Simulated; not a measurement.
# GaCuSe₂: zone-centre modes as displacements

GaCuSe₂, tetragonal, space group I4̄2d (No. 122). The arrows show how the atoms move in one of the vibrations at the zone centre; half a period later all arrows turn round. Modes computed with LDA by linear response (a plane-wave cutoff of 420 eV and 8 × 8 × 8 k-points), at the computed lattice constants.

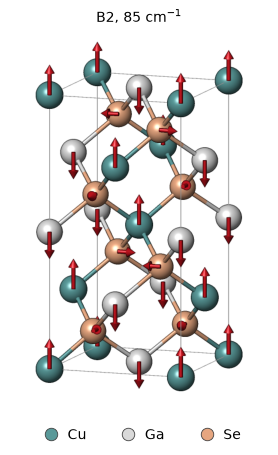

The B2 mode at 85 cm⁻¹: Cu has 35 % of the kinetic energy.

Cost of the run (DFPT phonons, LDA, GaCuSe2, 8 atoms, k-mesh 8×8×8, cutoff 420 eV): 29 min of wall time on 4 threads of Intel Xeon Platinum 8259CL at 2.50GHz (Skylake/Cascade Lake), shared host.
